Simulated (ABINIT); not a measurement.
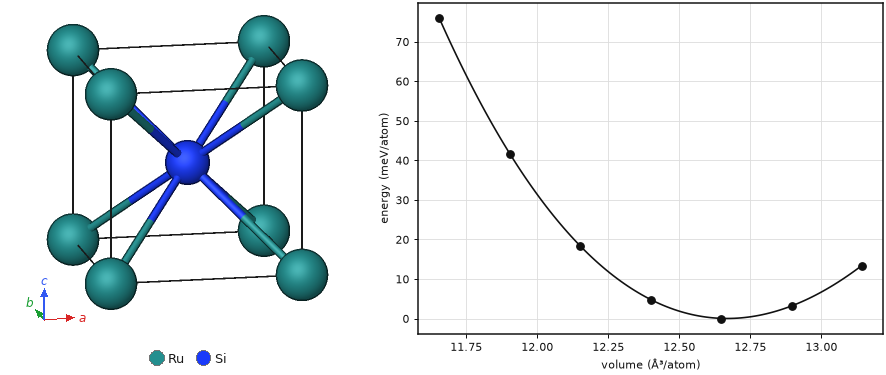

The figure shows the energy against volume for SiRu, space group Pm-3m (No. 221). The conventional cell is drawn beside the plot.

Structure:
```
Ru Si
1.0
     2.91612    0.00000    0.00000
     0.00000    2.91612    0.00000
     0.00000    0.00000    2.91612
Ru Si
1 1
Direct
  0.00000 0.00000 0.00000
  0.50000 0.50000 0.50000
```

How it was computed, with ABINIT 10.8.3: plane-wave DFT, no spin polarisation; energies at scaled volumes of the given cell, shape and fractions fixed, counted from the fit's minimum, third-order Birch-Murnaghan fit. Level: PBE.

```csv
setting,value
k mesh,9×9×9
occupations,Fermi–Dirac
smearing width,0.05 eV
potentials,JTH PAW PBE v2.0
wave cutoff,408.2 eV
program settings,ecut fine grid 816.342 eV
```

This calculation gives: equilibrium volume 12.67 Å³/atom and bulk modulus 258 GPa.

Now Ru is replaced by Os on all its sites, which gives SiOs in the same structure. How do these quantities change?

The equilibrium volume rises from 12.67 to 12.96 Å³/atom (+2.3 %) and the bulk modulus rises from 258 to 291 GPa (+13 %).

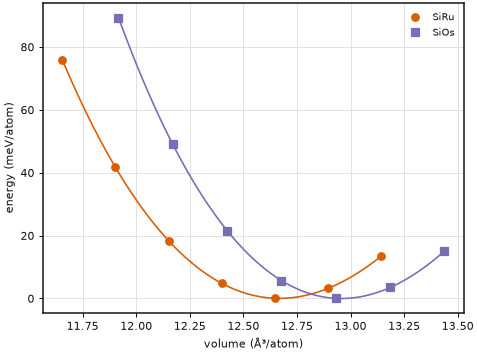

The two results together.

For both, limits of the calculation: pressures at fixed basis lie under the slope of the energies.

V0 and the bulk modulus come from third-order Birch–Murnaghan fits.

Time and hardware: of two timed runs behind this (PBE equation of state; inputs of 2 atoms), the shorter needed 45 s of wall time and the longer 64 s, on one thread of Arm Neoverse V1 or Intel Xeon. Launch command: `abinit run.abi > log 2>&1`. The hosts were shared with other jobs, which can slow a run.
